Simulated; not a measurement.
# Run report: Si, single-point calculation

System: Si (C2, 4 atoms in the cell).
Method: DFT, PBE, plane waves, PAW, spin-polarised.

The structure was made by a generator, so it may or may not be a known phase. Figures and captions count atoms from 1; the log counts them from 0 in places.

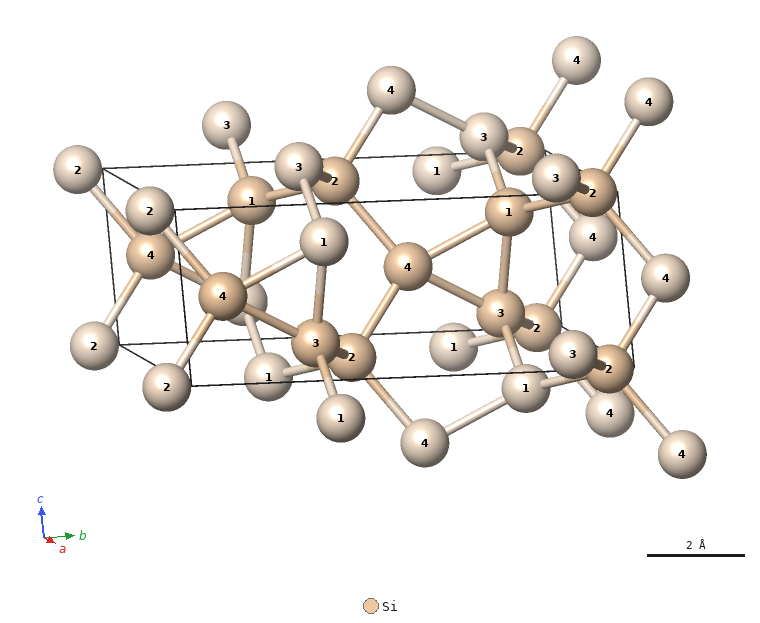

Fig. 1: The input geometry (ball-and-stick view of the cell 2 times as large as that of the calculation, set on its symmetry axes, seen slightly off an axis; neighbours outside the cell are drawn fainter; atoms are numbered from 1 in the order of the input). Near neighbours in the crystal (not all of them lie inside the picture): Si has 4 Si at 2.33 to 2.39 Å.

### Input file
```yaml
crystal:
  lattice:
    - [2.8978977773, -4.7672097799, 0.0034567572]
    - [2.8978977773, 4.7672097799, 0.0034567572]
    - [-1.3457711482, 0.0, 3.5096712598]
  atoms:
    - { symbol: Si, position: [0.8236547583, 0.4409786557, 0.8175631531] }
    - { symbol: Si, position: [0.0561534063, 0.9438465937, 0.0] }
    - { symbol: Si, position: [0.5590213443, 0.1763452417, 0.1824368469] }
    - { symbol: Si, position: [0.9102655711, 0.0897344289, 0.5] }
basis:
  ecutwfc: "400 eV"
kpoints:
  mp_grid: { grid: [8, 8, 10] }
hamiltonian:
  xc: pbe
scf:
  occupations: { method: gaussian, width: 0.02 }
output:
  forces: true
  eigenvalues: true
  stress: true
magnetization:
  spin_polarized: true
```

Machine: 1 thread of Arm Neoverse V2, 24 GiB of memory available, shared host.

Command:
```bash
dft run input.yaml --threads 1 --pin off --max-ram 2560MiB --backend cpu --events-out ev --progress --plain --runs-dir out
```

### Output
```
Warning: basis.ecutwfc = 400 eV is below the records' recommended 420 eV, and the density's cutoff is lower with it unless basis.ecutrho_ratio is high enough to keep the records' density cutoff: compare with a run at a higher cutoff
Engine: dft, aarch64-unknown-linux-gnu
Pseudopotentials: kind: paw
Pseudopotential: Si, paw, valence charge 4, recommended cutoff 420 eV (normal), Si.paw
Functional definition: PBE
  parameter kappa = 0.804
  parameter beta = 0.06672455060314922
  exchange = pbe_x(kappa = kappa, mu = beta*pi^2/3)
  correlation = pbe_c(beta = beta)
Crystal: 4 atoms, lattice volume = 97.016 Å³
Basis set: ecut = 400 eV, 1737 PW (Γ), exchange–correlation on 80×80×50 points (8 copies of the dense FFT grid, shifted against one another)
Bands: 12, of which v1, the nominal top of the filled ones, is band 8 counted from 1 (7 counted from 0)
Symmetry: 2 space group operations
Space group: C2 (ITA 5), of the structure as read, at distance tolerance 4.6e-5 Å
k-points: 186 of 640 (time reversal used)
Non-local potential: Si, projectors of the file, l = 0: 2, l = 1: 2, l = 2: 2
PAW form: soft (Blöchl's): semilocal exchange-correlation on the pseudo side does not see the compensation charge
PAW one-centre angular grid: Si, 110 points (default); XC on 64 Gauss nodes
Initial density: superposition of atomic densities (chi_scale 0.1, normalization cell)
Initial wavefunctions: pseudopotential atomic-orbital guess
Functional: x = pbe(κ = 0.804, μ = 0.2195149727645171), c = pbe(β = 0.06672455060314922)
SCF iter   1: F=—  HF=-2542.100920 eV  |F-HF|=—  |Δ(HF+E_count)|=         —  Δρ=2.01e-2 (↑2.01e-2 ↓2.01e-2)  dr2=1.91e0  dr2_m=0.00e0  M=0.000 μB ∫|m|=0.000 μB  β_m=0.30  ethr=3.10e-3  ⟨swp⟩=6.9  Hψ=17519  notcnv=0
preconditioner: auto → none  [insulator: Δε(μ)=0.476 eV  Ē_g=7.587 eV  σ=0.020 eV  W_gap=1.00  n_scr=12 (ndim 8)  ℏωp=15.1 eV  f_vac=0.000  D(μ)=0.00/eV (n_scr^D=0)  ε∞_Penn≈5.0]
SCF iter   2: F=—  HF=-2539.569199 eV  |F-HF|=—  |Δ(HF+E_count)|=    2.53e0  Δρ=1.75e-2 (↑1.75e-2 ↓1.60e-2)  dr2=3.74e-1  dr2_m=1.61e-1  M=2.120 μB ∫|m|=2.120 μB  ethr=3.10e-3  ⟨swp⟩=3.0  Hψ=5571  notcnv=0
Mixer restart at iter 2: flushing history
SCF iter   3: F=—  HF=-2541.415614 eV  |F-HF|=—  |Δ(HF+E_count)|=         —  Δρ=1.96e-2 (↑1.68e-2 ↓1.96e-2)  dr2=6.08e-1  dr2_m=1.53e-1  M=0.024 μB ∫|m|=0.126 μB  β_m=0.30  ethr=2.34e-3  ⟨swp⟩=4.3  Hψ=15662  notcnv=0
SCF iter   4: F=—  HF=-2541.467938 eV  |F-HF|=—  |Δ(HF+E_count)|=   5.23e-2  Δρ=1.33e-2 (↑1.16e-2 ↓1.33e-2)  dr2=2.27e-1  dr2_m=7.72e-2  M=0.009 μB ∫|m|=0.103 μB  β_m=0.55  ethr=2.34e-3  ⟨swp⟩=1.0  Hψ=5961  notcnv=0
Mixer restart at iter 4: flushing history
SCF iter   5: F=—  HF=-2541.581324 eV  |F-HF|=—  |Δ(HF+E_count)|=         —  Δρ=8.82e-4 (↑8.82e-4 ↓8.82e-4)  dr2=2.53e-3  dr2_m=0.00e0  M=0.000 μB ∫|m|=0.000 μB  β_m=0.55  ethr=1.42e-3  ⟨swp⟩=6.8  Hψ=13306  notcnv=0
SCF iter   6: F=—  HF=-2541.581548 eV  |F-HF|=—  |Δ(HF+E_count)|=   2.24e-4  Δρ=3.81e-4 (↑3.81e-4 ↓3.81e-4)  dr2=5.64e-4  dr2_m=0.00e0  M=0.000 μB ∫|m|=0.000 μB  β_m=0.62  ethr=1.58e-5  ⟨swp⟩=3.0  Hψ=5813  notcnv=0
SCF iter   7: F=—  HF=-2541.581572 eV  |F-HF|=—  |Δ(HF+E_count)|=   2.32e-5  Δρ=1.71e-4 (↑1.71e-4 ↓1.71e-4)  dr2=2.39e-4  dr2_m=0.00e0  M=0.000 μB ∫|m|=0.000 μB  β_m=0.58  ethr=3.52e-6  ⟨swp⟩=2.0  Hψ=3310  notcnv=0
SCF iter   8: F=—  HF=-2541.581533 eV  |F-HF|=—  |Δ(HF+E_count)|=   3.85e-5  Δρ=1.98e-5 (↑1.98e-5 ↓1.98e-5)  dr2=2.33e-6  dr2_m=0.00e0  M=0.000 μB ∫|m|=0.000 μB  β_m=0.59  ethr=1.49e-6  ⟨swp⟩=2.1  Hψ=3139  notcnv=0
SCF iter   9: F=—  HF=-2541.581534 eV  |F-HF|=—  |Δ(HF+E_count)|=   1.25e-6  Δρ=6.77e-6 (↑6.77e-6 ↓6.77e-6)  dr2=2.13e-7  dr2_m=0.00e0  M=0.000 μB ∫|m|=0.000 μB  β_m=0.62  ethr=1.46e-8  ⟨swp⟩=2.1  Hψ=3514  notcnv=0
SCF iter  10: F=-2541.581535 eV  HF=-2541.581535 eV  |F-HF|=4.55e-8  |Δ(HF+E_count)|=   1.95e-7  Δρ=3.07e-6 (↑3.07e-6 ↓3.07e-6)  dr2=8.35e-8  dr2_m=0.00e0  M=0.000 μB ∫|m|=0.000 μB  ethr=6.25e-10  ⟨swp⟩=5.9  Hψ=11057  notcnv=0
SCF 1 converged in 10 iterations: F = -2541.581535 eV  dr2 = 8.35e-8
  greatest PAW one-centre occupation: 0.642 electrons in one spin orbital (limit 2), on the Si atom at site 2 (counted from 0), in its partial waves of l = 0
```

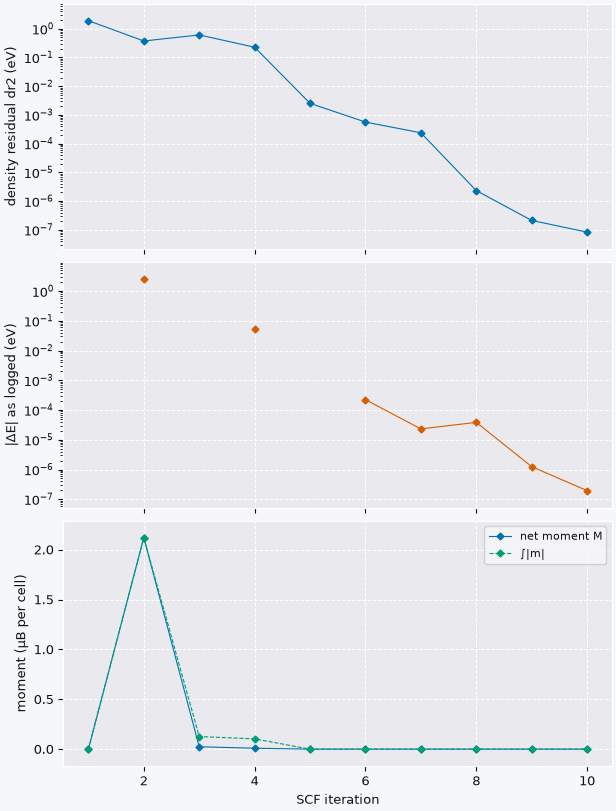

Fig. 2: Convergence of the self-consistent field: density residual dr2, size of the energy change and magnetic moment against the SCF iteration. The residual falls almost steadily, with no more than small rises. The net moment starts and ends at 0.0 μB per cell, with excursions between 0.0 and 2.1 on the way, and ∫|m| falls to zero.

```
SCF converged after 10 iterations
Magnetization: 0.0000 μB (8.0000 up, 8.0000 down)
Absolute magnetization: 0.0000 μB (∫|ρ↑−ρ↓|)
Spin contamination: 0.0000 ħ² per cell (⟨S²⟩ above its minimum at these occupations)
Per-site moments (μB) at R_I (Å): [(0.0, 0.9619350240772266), (0.0, 0.96449003124911), (0.0, 0.9619350240772266), (0.0, 0.96449003124911)]
Free energy (F): -2541.581535 eV
Harris-Foulkes:  -2541.581535 eV  (|F-HF|=4.55e-8)
Internal energy: -2541.581535 eV  (E = F + TS)
E sigma→0 (E₀):  -2541.581535 eV
Fermi energy:    4.531328 eV
--- Per-component energies (eV) ---
  E_band       = -9.389093
  E_kinetic    = 159.069442
  E_local      = -212.320061  (includes V_loc(G=0)·N_el)
  E_nonlocal   = 103.443656
  E_hartree    = 67.402489
  E_xc         = -219.298919
  E_vxc        = -184.942740  (∫ρ·V_xc dr)
  E_paw        = -2050.630281  (= ΣΔE_a)
  E_vpaw       = -9.444696  (= ΣTr[D̂ρ^β])
  E_aug_tail   = 0.000037  (compensation charges beyond the density's cutoff)
  E_ewald      = -389.247896
  E_smearing   = -0.000000  (= −TS)
  E_closure    = 0.000000  (closes the sum)
  Σ components = -2541.581535   (vs F -2541.581535, Δ=0.00e0)
--- Forces (eV/Å), atoms counted from 1 ---
  atom   1  Si    -0.00067498     0.00068760    -0.00229304
  atom   2  Si     0.00000000    -0.00168762     0.00000000
  atom   3  Si     0.00067498     0.00068760     0.00229304
  atom   4  Si     0.00000000     0.00025139    -0.00000000
  max |Σ_I F_I| component: 6.10e-5 eV/Å
--- Stress (GPa, compression-positive) ---
       -0.009509      -0.000000       0.003049
       -0.000000      -0.000099       0.000000
        0.003049       0.000000      -0.003469
  P = ⅓ Tr σ = -0.0044 GPa (-0.044 kbar)
--- Band table (eV; the first three rows and the last of 372) ---
  k-point 0 ↑: bands = ["-7.4244", "-3.4574", "-1.8651", "-1.0352", "1.7815", "2.0746", "3.0109", "3.0978", "5.8288", "6.3781", "6.7194", "7.9937"]
  k-point 1 ↑: bands = ["-7.3222", "-3.4173", "-1.9132", "-0.9405", "1.5595", "1.9983", "2.3669", "3.1057", "6.0473", "6.6132", "7.4255", "7.6837"]
  k-point 2 ↑: bands = ["-7.0178", "-3.3278", "-2.1025", "-0.7278", "0.7788", "1.5917", "2.2929", "2.8952", "5.4624", "7.0834", "7.7372", "8.2073"]
  k-point 185 ↓: bands = ["-4.9089", "-4.3427", "-2.9114", "-2.3495", "0.3962", "0.8700", "3.7448", "3.9704", "5.5281", "5.6204", "7.7635", "7.8349"]
```

### Summary

| quantity | value |
| --- | --- |
| outcome | converged |
| space group (tolerance 0.01 Å) | C2 (5) |
| electrons treated | 16 |
| free energy | −2541.5815 eV |
| Fermi energy | 4.531 eV |
| gap on the k-point mesh | 0.29 eV |
| net moment of the cell | 0.00 μB |
| integrated absolute moment | 0.00 μB |
| pressure | 0.00 GPa |
| largest force (length of the vector) | 0.002 eV/Å |
| wall time | 37 s |
| peak memory | 0.78 GiB |

Settings chosen away from the usual ones: basis.ecutwfc set to 400 eV (from 420); magnetization set to {"spin_polarized": true}. These settings are looser than, or depart from, a standard set-up, so the numbers are not reference values for this system. The program warns: the cutoff is below the recommended one; spin is on but no starting moments are given.
